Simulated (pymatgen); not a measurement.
# CaV₂O₆ in two crystal structures

CaV₂O₆ is shown here in two structures: monoclinic C2/m with a = 10.053 Å, b = 3.643 Å, c = 7.138 Å and β = 104.0°, and orthorhombic Pmn2₁ with a = 7.312 Å, b = 5.488 Å and c = 5.446 Å; both cells were computed by DFT. Both patterns are computed, not measured: kinematic X-ray intensities for Cu Kα₁ radiation (1.5406 Å) from 5° to 45°, with the atoms at rest and neutral spherical atoms. Lines under 2 % of the strongest are left out.

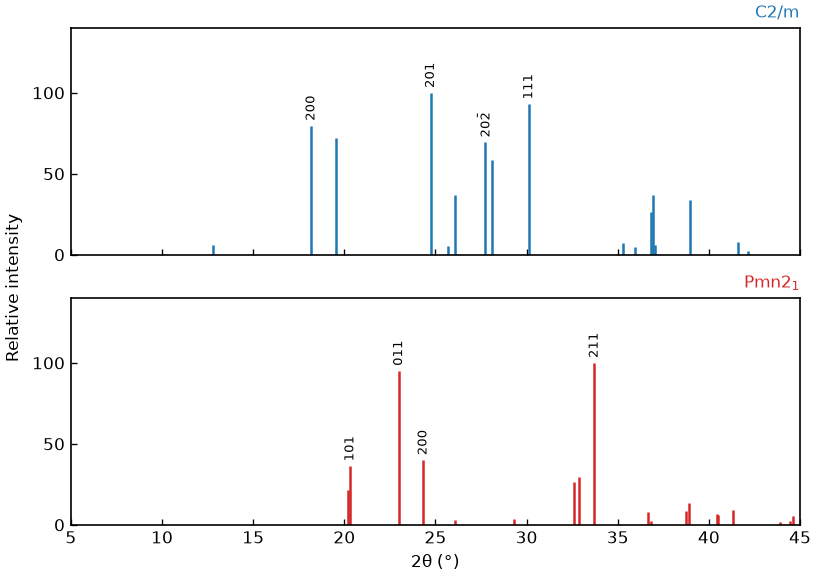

A line at 30.14° (93 %) points to C2/m: Pmn2₁ has none within 0.6° of it. A line at 33.72° (100 %) points to Pmn2₁: C2/m has none within 0.6° of it. The C2/m form takes 14.1 Å³ an atom, the Pmn2₁ form 12.1 Å³. The simulation doesn't tell which of the two is stable.

Run times and hardware (pymatgen, X-ray powder pattern, CaV2O6): 2 runs, 1.5 s each, on 1 thread of Arm Neoverse V1, shared host.
